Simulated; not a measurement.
# BGeO (quartet): one geometry, many settings at a displaced geometry (v2)

Aim: run BGeO (quartet) at one geometry under a spread of methods and options, and see what each costs and gives.

Program: an electronic-structure code, Gaussian basis. Level of theory: the settings change from run to run. These are calculated values, not measurements.

32 further runs of the same task are left out: 6 for a known fault of the program, 11 that didn't finish, 15 set aside as unsound or not needed.

## Step 1: What is computed

The geometry is a PBE0/def2-TZVP stationary point (not a proven minimum) with its atoms shifted at random (size 0.100 Å). No spin-orbit coupling is included. The filled d shell of Ge may be among the frozen orbitals whatever the setting's name suggests; the logs give the count.

3 atoms, charge 0, spin multiplicity 4.

Atoms are counted from 1 here; the program's logs count them from 0.

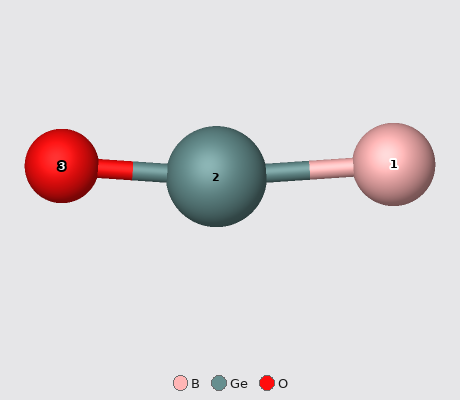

The structure; boron pink, germanium teal, oxygen red; atoms are numbered from 1 in the order of the file.

## Step 2: NEVPT2(7,7)/cc-pVDZ

in.yaml

```yaml
crystal:
  periodic: [false, false, false]
  atoms:
    - {symbol: B, position_ang: [0.084376, 0.005225, 1.785398]}
    - {symbol: Ge, position_ang: [-0.080498, 0.013599, -0.077909]}
    - {symbol: O, position_ang: [-0.003878, -0.018825, -1.707489]}
basis:
  gaussian: {orbitals: cc-pVDZ}
magnetization: {spin_polarized: false, initial_magnetization: 3}
correlation: {method: sc_nevpt2, electrons: outside_noble_gas, active_space: {window: {electrons: 7, orbitals: 7}}}
scf: {lower_state_search: full}
output: {forces: true}
```

Started as:

```bash
dft run in.yaml --threads 1 --pin off --events-out ev --progress --plain --max-ram 2393MiB
```

Log, cut to the lines that bear on the results:

```text
Functional definition: HF
  name "HF"
  cite "Fock, Z. Phys. 61, 126 (1930) doi:10.1007/BF01340294"
  parent pbe
[...]
591 factors; integrals over basis functions are off by at most 1.1e-3 eV
[...]
mean field -59176.89387762 eV, -2174.7107384630 hartree, gradient 3.8e-6 eV, S^2 3.750000; 9 other end points of the search recorded, 0 dependent functions left out
reference -59176.89387762 eV, -2174.7107384630 hartree; 24, 21 occupied and 31, 34 virtual orbitals, 591 factors
state -59178.77529335 eV, -2174.7798792161 hartree
state -59178.77529335 eV, -2174.7798792161 hartree; corrected -59184.93102297 eV, -2175.0060981070 hartree
[...]
Total energy: -59184.93102297 eV, -2175.0060981070 hartree
Atom 0 at     0.084376     0.005225     1.785398 Å, force     0.003971     0.004654     0.469593 eV/Å
Atom 1 at    -0.080498     0.013599    -0.077909 Å, force     0.013313    -0.001519     0.076720 eV/Å
Atom 2 at    -0.003878    -0.018825    -1.707489 Å, force    -0.017284    -0.003135    -0.546313 eV/Å
Dipole moment:    -0.033703     0.008795     0.238604 e Å
```

Wall time 11 s (1 thread of Arm Neoverse V2, shared host).

From the report: 225 determinants; active occupations 1.95, 1.95, 1.00, 1.00, 1.00, 0.04, 0.04.

## Step 3: CASCI(5,4)/STO-3G

in.yaml

```yaml
crystal:
  periodic: [false, false, false]
  atoms:
    - {symbol: B, position_ang: [0.084376, 0.005225, 1.785398]}
    - {symbol: Ge, position_ang: [-0.080498, 0.013599, -0.077909]}
    - {symbol: O, position_ang: [-0.003878, -0.018825, -1.707489]}
basis:
  gaussian: {orbitals: STO-3G, point_charges: [{charge: 0.50, position_ang: [4.889, -0.690, 0.384]}]}
magnetization: {spin_polarized: false, initial_magnetization: 3}
correlation: {active_space: {window: {electrons: 5, orbitals: 4}, fixed_orbitals: true}}
```

The command is unchanged.

Log:

```text
Functional definition: HF
  name "HF"
  cite "Fock, Z. Phys. 61, 126 (1930) doi:10.1007/BF01340294"
  parent pbe
  exchange = exact_x
  correlation = 0
315 factors; integrals over basis functions are off by at most 6.1e-5 eV
mean field evaluation 1: about -58489.0330 eV, gradient 3.0e1 eV
mean field evaluation 2: about -58489.0773 eV, gradient 3.0e1 eV
mean field evaluation 4: about -58495.5292 eV, gradient 8.0e0 eV
mean field evaluation 8: about -58496.8366 eV, gradient 9.6e-1 eV
mean field evaluation 16: about -58496.8537 eV, gradient 2.0e-6 eV
mean field evaluation 32: about -58496.6699 eV, gradient 1.5e-1 eV
mean field evaluation 64: about -58494.5258 eV, gradient 3.4e0 eV
mean field evaluation 96: about -58496.6497 eV, gradient 5.8e-2 eV
mean field -58496.85374578 eV, -2149.7197245658 hartree, gradient 2.0e-6 eV, S^2 3.750000; 6 other end points of the search recorded, 0 dependent functions left out
reference -58496.85374578 eV, -2149.7197245658 hartree; 24, 21 occupied and 4, 7 virtual orbitals, 315 factors
state -58496.85374578 eV, -2149.7197245658 hartree
Total energy: -58496.85374578 eV, -2149.7197245658 hartree
```

Run time: 1.1 s. Hardware: 1 thread of Arm Neoverse V2, shared host.

From the report: 4 determinants; active occupations 2.00, 1.00, 1.00, 1.00. With so small a space the active step adds no correlation: the energy is the mean field's.

## Step 4: CCSD/cc-pVDZ

in.yaml

```yaml
crystal:
  periodic: [false, false, false]
  atoms:
    - {symbol: B, position_ang: [0.084376, 0.005225, 1.785398]}
    - {symbol: Ge, position_ang: [-0.080498, 0.013599, -0.077909]}
    - {symbol: O, position_ang: [-0.003878, -0.018825, -1.707489]}
basis:
  gaussian: {orbitals: cc-pVDZ}
magnetization: {spin_polarized: true, initial_magnetization: 3}
hamiltonian: {xc: {name: PBE}}
correlation: {method: ccsd, electrons: outside_noble_gas}
scf: {omitted_lower_state_checks: [cluster_reference]}
output: {forces: true}
```

Launched as before.

Log, cut to the lines that bear on the results:

```text
Functional definition: PBE
  name "PBE"
  cite "Perdew, Burke & Ernzerhof, Phys. Rev. Lett. 77, 3865 (1996) doi:10.1103/PhysRevLett.77.3865"
  parent pbe
[...]
591 factors; integrals over basis functions are off by at most 1.1e-3 eV
[...]
mean field -59223.85184461 eV, -2176.4364119209 hartree, gradient 7.0e-6 eV, S^2 3.753283; 0 other end points of the search recorded, 0 dependent functions left out
16 core orbitals not correlated: weight in the atoms' cores, before any rotation towards them, 0.983 or more for the frozen orbitals, at most 0.014 for the correlated occupied ones
reference -59175.62298714 eV, -2174.6640340997 hartree; 8, 5 occupied and 31, 34 virtual orbitals, 591 factors
second order -9.93635418 eV of doubles, -0.80918214 eV of singles
cycle   1  -8.45513192 eV  change     2.2e0 eV  update   2.7e-1
[...]
cycle  15  -9.63018375 eV  change   -2.3e-6 eV  update   1.8e-6
[...]
Total energy: -59185.25317090 eV, -2175.0179368250 hartree
Atom 0 at     0.084376     0.005225     1.785398 Å, force    -0.063520     0.019758     0.728002 eV/Å
Atom 1 at    -0.080498     0.013599    -0.077909 Å, force     0.195718    -0.040128    -0.428326 eV/Å
Atom 2 at    -0.003878    -0.018825    -1.707489 Å, force    -0.132197     0.020370    -0.299677 eV/Å
Dipole moment:    -0.057152     0.014263     0.347672 e Å
Checks for a lower state left out: cluster_reference
```

Run time: 8 s. Hardware: 1 thread of Arm Neoverse V2, shared host.

From the report: ⟨S²⟩ of the determinant 3.753 (pure quartet: 3.75); correlation -9.6302 eV; T1 0.026; largest double amplitude 0.05. The orbitals are Kohn-Sham ones, so correlation energy and T1 don't compare with those on Hartree-Fock orbitals.

## Step 5: CASSCF(5,4)/cc-pVDZ

in.yaml

```yaml
crystal:
  periodic: [false, false, false]
  atoms:
    - {symbol: B, position_ang: [0.084376, 0.005225, 1.785398]}
    - {symbol: Ge, position_ang: [-0.080498, 0.013599, -0.077909]}
    - {symbol: O, position_ang: [-0.003878, -0.018825, -1.707489]}
basis:
  gaussian: {orbitals: cc-pVDZ}
magnetization: {spin_polarized: false, initial_magnetization: 3}
correlation: {active_space: {window: {electrons: 5, orbitals: 4}}}
output: {forces: true}
```

Launched as before.

Log, cut to the lines that bear on the results:

```text
Functional definition: HF
  name "HF"
  cite "Fock, Z. Phys. 61, 126 (1930) doi:10.1007/BF01340294"
  parent pbe
[...]
591 factors; integrals over basis functions are off by at most 1.1e-3 eV
[...]
mean field -59176.89387762 eV, -2174.7107384630 hartree, gradient 3.8e-6 eV, S^2 3.750000; 4 other end points of the search recorded, 0 dependent functions left out
reference -59176.89387762 eV, -2174.7107384630 hartree; 24, 21 occupied and 31, 34 virtual orbitals, 591 factors
state -59176.89387762 eV, -2174.7107384630 hartree
[...]
Total energy: -59176.89387762 eV, -2174.7107384630 hartree
Atom 0 at     0.084376     0.005225     1.785398 Å, force    -0.160701     0.030467     0.134637 eV/Å
Atom 1 at    -0.080498     0.013599    -0.077909 Å, force     0.430644    -0.096705    -1.678077 eV/Å
Atom 2 at    -0.003878    -0.018825    -1.707489 Å, force    -0.269943     0.066238     1.543440 eV/Å
Dipole moment:    -0.081702     0.020608     0.516096 e Å
```

Run time: 17 s. Hardware: 1 thread of Arm Neoverse V2, shared host.

From the report: 4 determinants; active occupations 2.00, 1.00, 1.00, 1.00. With so small a space the active step adds no correlation: the energy is the mean field's.

## Step 6: MRCISD+Q(relaxed)(7,7)/STO-3G

Changes to in.yaml since step 5:

```diff
@@ -7,5 +7,4 @@
 basis:
-  gaussian: {orbitals: cc-pVDZ}
+  gaussian: {orbitals: STO-3G}
 magnetization: {spin_polarized: false, initial_magnetization: 3}
-correlation: {active_space: {window: {electrons: 5, orbitals: 4}}}
-output: {forces: true}
+correlation: {method: fic_mrcisd_q_relaxed, electrons: valence, active_space: {window: {electrons: 7, orbitals: 7}}}
```

Launched as before.

Log, cut to the lines that bear on the results:

```text
Functional definition: HF
  name "HF"
  cite "Fock, Z. Phys. 61, 126 (1930) doi:10.1007/BF01340294"
  parent pbe
[...]
315 factors; integrals over basis functions are off by at most 6.1e-5 eV
[...]
mean field -58496.89167193 eV, -2149.7211183261 hartree, gradient 2.2e-6 eV, S^2 3.750000; 10 other end points of the search recorded, 0 dependent functions left out
reference -58496.89167193 eV, -2149.7211183261 hartree; 24, 21 occupied and 4, 7 virtual orbitals, 315 factors
state -58499.60855794 eV, -2149.8209620456 hartree
contracted CI cycle   1: correlation 0.00000000 eV, 0.0000000000 hartree, residual 9.23e0 eV
contracted CI cycle   2: correlation -2.15433997 eV, -0.0791705336 hartree, residual 2.47e0 eV
contracted CI cycle   3: correlation -2.34123565 eV, -0.0860388233 hartree, residual 1.49e0 eV
[...]
contracted CI cycle   7: correlation -2.41495378 eV, -0.0887479145 hartree, residual 1.84e-1 eV
contracted CI cycle   8: correlation -2.41573429 eV, -0.0887765979 hartree, residual 8.91e-2 eV
contracted CI cycle   9: correlation -2.41593077 eV, -0.0887838183 hartree, residual 5.10e-2 eV
contracted CI cycle  10: correlation -2.41599717 eV, -0.0887862583 hartree, residual 2.72e-2 eV
contracted CI cycle  11: correlation -2.41601567 eV, -0.0887869382 hartree, residual 1.41e-2 eV
contracted CI cycle  12: correlation -2.41602015 eV, -0.0887871027 hartree, residual 7.90e-3 eV
contracted CI cycle  13: correlation -2.41602147 eV, -0.0887871514 hartree, residual 4.37e-3 eV
contracted CI cycle  14: correlation -2.41602193 eV, -0.0887871683 hartree, residual 2.69e-3 eV
contracted CI cycle  15: correlation -2.41602209 eV, -0.0887871742 hartree, residual 1.44e-3 eV
state -58499.60855794 eV, -2149.8209620456 hartree; corrected -58502.24876443 eV, -2149.9179878444 hartree
Total energy: -58502.24876443 eV, -2149.9179878444 hartree
```

Wall time 3.8 s (1 thread of Arm Neoverse V2, shared host).

From the report: 225 determinants; active occupations 1.89, 1.89, 1.01, 1.01, 1.00, 0.10, 0.10.

## Step 7: CCSD/def2-SVP

in.yaml

```yaml
crystal:
  periodic: [false, false, false]
  atoms:
    - {symbol: B, position_ang: [0.084376, 0.005225, 1.785398]}
    - {symbol: Ge, position_ang: [-0.080498, 0.013599, -0.077909]}
    - {symbol: O, position_ang: [-0.003878, -0.018825, -1.707489]}
basis:
  gaussian: {orbitals: def2-SVP}
magnetization: {spin_polarized: false, initial_magnetization: 3}
hamiltonian: {xc: {name: PBE}}
correlation: {method: ccsd, electrons: outside_noble_gas}
scf: {lower_state_search: light}
```

The command is unchanged.

Log, cut to the lines that bear on the results:

```text
Functional definition: PBE
  name "PBE"
  cite "Perdew, Burke & Ernzerhof, Phys. Rev. Lett. 77, 3865 (1996) doi:10.1103/PhysRevLett.77.3865"
  parent pbe
[...]
586 factors; integrals over basis functions are off by at most 1.0e-3 eV
[...]
mean field -59215.29914366 eV, -2176.1221059581 hartree, gradient 2.3e-6 eV, S^2 3.750000; 0 other end points of the search recorded, 0 dependent functions left out
[...]
16 core orbitals not correlated: weight in the atoms' cores, before any rotation towards them, 0.985 or more for the frozen orbitals, at most 0.012 for the correlated occupied ones
reference -59166.79577411 eV, -2174.3396400041 hartree; 8, 5 occupied and 36, 39 virtual orbitals, 586 factors
second order -10.01590912 eV of doubles, -0.88576758 eV of singles
cycle   1  -8.48836446 eV  change     2.3e0 eV  update   2.8e-1
[...]
cycle  13  -9.71607153 eV  change   -7.3e-6 eV  update   7.2e-6
Total energy: -59176.51184565 eV, -2174.6966990471 hartree
```

Wall time 6 s (1 thread of Arm Neoverse V2, shared host).

From the report: correlation -9.7161 eV; T1 0.028; largest double amplitude 0.05. The orbitals are Kohn-Sham ones, so correlation energy and T1 don't compare with those on Hartree-Fock orbitals.

## Step 8: BCCD(T) on UHF/STO-3G

in.yaml

```yaml
crystal:
  periodic: [false, false, false]
  atoms:
    - {symbol: B, position_ang: [0.084376, 0.005225, 1.785398]}
    - {symbol: Ge, position_ang: [-0.080498, 0.013599, -0.077909]}
    - {symbol: O, position_ang: [-0.003878, -0.018825, -1.707489]}
basis:
  gaussian: {orbitals: STO-3G}
magnetization: {spin_polarized: true, initial_magnetization: 3}
correlation: {method: bccd_t, electrons: all}
output: {forces: true}
```

Same command.

Log, cut to the lines that bear on the results:

```text
Functional definition: HF
  name "HF"
  cite "Fock, Z. Phys. 61, 126 (1930) doi:10.1007/BF01340294"
  parent pbe
[...]
315 factors; integrals over basis functions are off by at most 6.1e-5 eV
[...]
mean field -58497.63967463 eV, -2149.7486069183 hartree, gradient 2.0e-8 eV, S^2 4.126836; 24 other end points of the search recorded, 0 dependent functions left out
determinant -58497.63967463 eV, -2149.7486069183 hartree, with singles and doubles -58501.82459257 eV, -2149.9023998161 hartree
determinant -58497.43723836 eV, -2149.7411675227 hartree, with singles and doubles -58501.78604730 eV, -2149.9009833035 hartree
determinant -58496.62662742 eV, -2149.7113781201 hartree, with singles and doubles -58501.51286616 eV, -2149.8909440818 hartree
determinant -58496.59414397 eV, -2149.7101843751 hartree, with singles and doubles -58501.57502015 eV, -2149.8932281988 hartree
[...]
determinant -58496.59414397 eV, -2149.7101843751 hartree, with singles and doubles -58501.65130698 eV, -2149.8960316882 hartree
reference -58497.63967463 eV, -2149.7486069183 hartree; 24, 21 occupied and 4, 7 virtual orbitals, 315 factors
second order -2.72506974 eV of doubles, -0.00000000 eV of singles
cycle   1  -3.71511211 eV  change    5.0e-1 eV  update   1.1e-1
[...]
cycle   4  -4.00229457 eV  change   -9.2e-9 eV  update   7.9e-9
perturbative correction -0.52643498 eV, -0.0193461287 hartree
WARN: the results are in doubt because among natural orbitals full CI differs from the method by -0.164 eV
[...]
Total energy: -58502.16840418 eV, -2149.9150346596 hartree
Atom 0 at     0.084376     0.005225     1.785398 Å, force    -0.337621     0.022607    -3.338139 eV/Å
Atom 1 at    -0.080498     0.013599    -0.077909 Å, force     0.507694    -0.082829     0.748599 eV/Å
Atom 2 at    -0.003878    -0.018825    -1.707489 Å, force    -0.170073     0.060222     2.589539 eV/Å
Dipole moment:    -0.020250     0.003799     0.013473 e Å
In doubt: among natural orbitals full CI differs from the method by -0.164 eV
```

It took 25 s on 1 thread of Arm Neoverse V2, shared host.

From the report: ⟨S²⟩ of the determinant 4.127 (pure quartet: 3.75); correlation -4.5287 eV; largest double amplitude 0.14. Mind the lines of doubt at the end of the log.

## Step 9: CCSD(T) on UHF/cc-pVDZ

Changes to in.yaml since step 8:

```diff
@@ -7,5 +7,5 @@
 basis:
-  gaussian: {orbitals: STO-3G}
+  gaussian: {orbitals: cc-pVDZ, point_charges: [{charge: -1.00, position_ang: [3.736, -0.159, -0.913]}]}
 magnetization: {spin_polarized: true, initial_magnetization: 3}
-correlation: {method: bccd_t, electrons: all}
-output: {forces: true}
+correlation: {method: ccsd_t, electrons: outside_noble_gas}
+accuracy: high
```

Launched as before.

Log, cut to the lines that bear on the results:

```text
Functional definition: HF
  name "HF"
  cite "Fock, Z. Phys. 61, 126 (1930) doi:10.1007/BF01340294"
  parent pbe
[...]
1074 factors; integrals over basis functions are off by at most 4.7e-9 eV
[...]
mean field -59177.16717134 eV, -2174.7207818221 hartree, gradient 3.0e-8 eV, S^2 3.783922; 11 other end points of the search recorded, 0 dependent functions left out
determinant -59177.16717134 eV, -2174.7207818221 hartree, with singles and doubles -59185.89122326 eV, -2175.0413848168 hartree
determinant -59175.47430966 eV, -2174.6585703030 hartree, with singles and doubles -59183.32596802 eV, -2174.9471134254 hartree
determinant -59175.33946330 eV, -2174.6536147904 hartree, with singles and doubles -59183.60948566 eV, -2174.9575325066 hartree
determinant -59174.77595758 eV, -2174.6329063372 hartree, with singles and doubles -59182.68475309 eV, -2174.9235492114 hartree
determinant -59174.62814147 eV, -2174.6274741954 hartree, with singles and doubles -59182.36763561 eV, -2174.9118953591 hartree
determinant -59173.90536809 eV, -2174.6009127635 hartree, with singles and doubles -59182.17700358 eV, -2174.9048897611 hartree
determinant -59173.73525265 eV, -2174.5946611366 hartree, with singles and doubles -59182.37902231 eV, -2174.9123138127 hartree
16 core orbitals not correlated: weight in the atoms' cores, before any rotation towards them, 0.987 or more for the frozen orbitals, at most 0.012 for the correlated occupied ones
reference -59177.16717134 eV, -2174.7207818221 hartree; 8, 5 occupied and 31, 34 virtual orbitals, 1074 factors
second order -8.47596510 eV of doubles, -0.00000000 eV of singles
cycle   1  -8.72611035 eV  change   -2.1e-3 eV  update   2.6e-3
[...]
cycle  24  -8.72762472 eV  change  -3.2e-10 eV  update   1.0e-9
perturbative correction -0.43634341 eV, -0.0160353247 hartree
Total energy: -59186.33113947 eV, -2175.0575514394 hartree
```

Run time: 26 s. Hardware: 1 thread of Arm Neoverse V2, shared host.

From the report: ⟨S²⟩ of the determinant 3.784 (pure quartet: 3.75); correlation -9.1640 eV; T1 0.037; largest double amplitude 0.05.

## Step 10: The runs in one table

 † marks a result that the program doubts.

```tsv
level	correlated	functions	energy (eV)	time
NEVPT2(7,7)/cc-pVDZ	outside noble gas	55	-59184.9310	11 s
CASCI(5,4)/STO-3G (beside a point charge)		28	-58496.8537	1.1 s
CCSD/cc-pVDZ (on PBE orbitals)	outside noble gas	55	-59185.2532	8 s
CASSCF(5,4)/cc-pVDZ		55	-59176.8939	17 s
MRCISD+Q(relaxed)(7,7)/STO-3G	valence	28	-58502.2488	3.8 s
CCSD/def2-SVP (on PBE orbitals)	outside noble gas	60	-59176.5118	6 s
BCCD(T) on UHF/STO-3G †	all	28	-58502.1684	25 s
CCSD(T) on UHF/cc-pVDZ (beside a point charge)	outside noble gas	55	-59186.3311	26 s
```

## Step 11: What came out

```
quantity                                                 value
    runs                                                     8
quickest      CASCI(5,4)/STO-3G (beside a point charge), 1.1 s
 slowest  CCSD(T) on UHF/cc-pVDZ (beside a point charge), 26 s
```

Total energies in different bases, with other cores or another treatment of relativity can't be set against each other. CCSD(T) on UHF/cc-pVDZ (beside a point charge) took 25 times as long as CASCI(5,4)/STO-3G (beside a point charge); the jobs differ in more than the method.
